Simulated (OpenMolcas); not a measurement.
**Run report: Cu²⁺, multiconfigurational calculation**

- system: Cu²⁺, among 6 point charges of −1.1 e at 2.07 Å, tetragonal octahedron (D4h), axial distortion 1.17, whose field is part of the energies.
- method: state-averaged SS-CASPT2, IPEA shift 0.25, imaginary shift 0.1 hartree, closed shells 3s 3p correlated, active space 9 electrons in the shell 3d, basis ANO-RCC-VDZP, DKH2 scalar Hamiltonian, spin-orbit coupling by RASSI with atomic mean-field integrals (OpenMolcas)

## Input file
```
&GATEWAY
Coord
1

Cu 0.0 0.0 0.0
Basis=ANO-RCC-VDZP
Group=XYZ
NoMove
AngMom=0.0 0.0 0.0
AMFI
XField
3 Angstrom 0
2.070000 0.000000 0.000000 -1.100000
0.000000 2.070000 0.000000 -1.100000
0.000000 0.000000 2.421900 -1.100000
&SEWARD
&RASSCF
FileOrb=start.orb
Symmetry=1
Spin=2
nActEl=9 0 0
Inactive=3 6
Ras2=5 0
CIRoot=5 5 1
SDav=5
CIMx=300
Iter=120 100
PrWF=0.3
OrbListing=Nothing
MaxOrb=0
>>> COPY $Project.JobIph JOB001
&RASSI
NrOfJobIphs=1 5
1 2 3 4 5
IphNames
JOB001
EJob
SpinOrbit
DIPRint=1.0
SOCoupling=1000.0
Subsets=2
Property=9
'ANGMOM' 1 'ANGMOM' 2 'ANGMOM' 3 'MLTPL  1' 1 'MLTPL  1' 2 'MLTPL  1' 3
'AMFI' 1 'AMFI' 2 'AMFI' 3
SOProperty=3
'ANGMOM' 1 'ANGMOM' 2 'ANGMOM' 3
>>> COPY JOB001 $Project.JobIph
&CASPT2
Multistate=5 1 2 3 4 5
NoMult
Frozen=2 3
IPEA=0.25
Imaginary=0.1
MaxIter=60
WThr=0.0 0.3 0.05
PrWF=0.5
NoMix
```

The file start.orb holds starting orbitals from an earlier step. A driver script formed the levels outside the program, from RASSI's spin-orbit matrix and the CASPT2 energies (for multi-state variants, the effective Hamiltonian), averaged over the components of each term or state. The log and the time are those of the CASPT2 step.

Launched with:
```bash
OMP_NUM_THREADS=1 MOLCAS_MEM=1689 MOLCAS_PROJECT=a pymolcas a.inp > a.log  # once for each step of the input, in one work folder
```

## Log (extracts)
```
--- CASPT2 ---
Orbital specifications:
      -----------------------

      Symmetry species                           1   2
                                                ag  au
      Frozen orbitals                            2   3
      Inactive orbitals                          1   3
      Active orbitals                            5   0
      Secondary orbitals                         7  13
      Deleted orbitals                           0   0
      Number of basis functions                 15  19
Type of calculation                        SS-CASPT2
      Fock operator                              state-specific
      IPEA shift                                 0.25
      Real shift                                 0.00
      Imaginary shift                            0.10
      The input orbitals will be transformed to quasi-canonical
Reference energy:       -1655.4271271898
      E2 (Non-variational):      -0.5254597910
      Shift correction:          -0.0001204758
      E2 (Variational):          -0.5255802668
      Total energy:           -1655.9527074566
      Residual norm:              0.0000002698
      Reference weight:           0.93214
      Contributions to the CASPT2 correlation energy
      Active & Virtual Only:         -0.3014426976
      One Inactive Excited:          -0.1746097893
      Two Inactive Excited:          -0.0494073041
Reference energy:       -1655.4194758646
      E2 (Non-variational):      -0.5241157881
      Shift correction:          -0.0001197194
      E2 (Variational):          -0.5242355075
      Total energy:           -1655.9437113722
      Residual norm:              0.0000003826
      Reference weight:           0.93241
      Contributions to the CASPT2 correlation energy
      Active & Virtual Only:         -0.3004715606
      One Inactive Excited:          -0.1742648270
      Two Inactive Excited:          -0.0493794004
::    CASPT2 Root  1     Total energy:  -1655.95270746
::    CASPT2 Root  2     Total energy:  -1655.94371137
::    CASPT2 Root  3     Total energy:  -1655.94070434
::    CASPT2 Root  4     Total energy:  -1655.93715032
::    CASPT2 Root  5     Total energy:  -1655.93715032
```

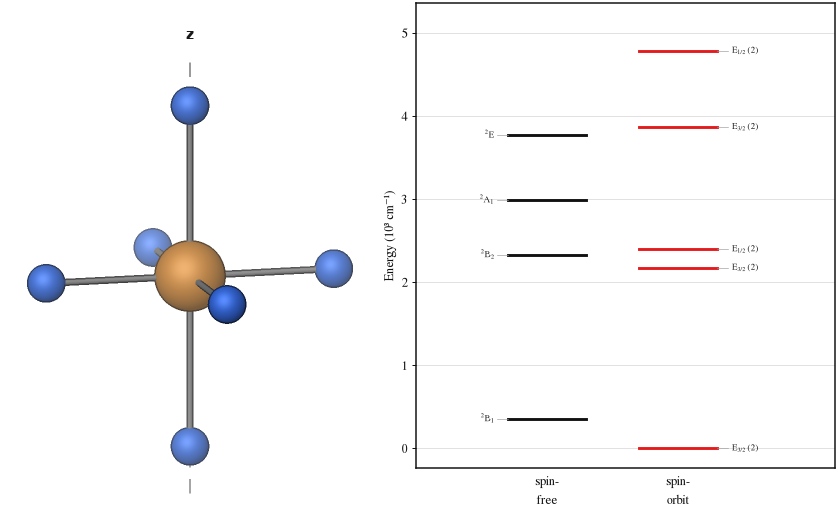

Cu²⁺ (3d⁹) among 6 point charges of −1.1 e at 2.07 Å, arranged as: tetragonal octahedron (D4h), axial distortion 1.17, with its levels. Labels give the representation in O, Td, D4 or D3 as the site allows (double group for half-integer spin) where it could be assigned and, in brackets, the degeneracy; spin-free states, where drawn, share the zero of the spin-orbit levels. The ground level is E₃/₂, a Kramers doublet, 100 % from states of spin multiplicity 2. Its principal g values are 1.98, 1.98 and 4.31, easy-axis. The next level lies at 2,170 cm⁻¹ (E₃/₂). The lowest spin-free state is ²B₁, from the free-ion D term; of the same spin there follow at 1,970 cm⁻¹ (²B₂), 2,630 cm⁻¹ (²A₁) and 3,410 cm⁻¹ (²E) above it.

## Summary

| quantity | value |
| --- | --- |
| outcome | converged |
| energy of the lowest spin-free term | −1655.95271 hartree |
| energy of the lowest spin-orbit level | −1655.95434 hartree |
| CASPT2 correlation energy | −0.5256 hartree |
| largest spread among components of a term | 0.0 cm⁻¹ |
| lowest reference weight | 0.932 |
| hardware | 1 CPU thread, shared host |
| wall time | 0.52 s |

## Notes

Caveats: point charges lack covalency, field too small at true ligand charges.
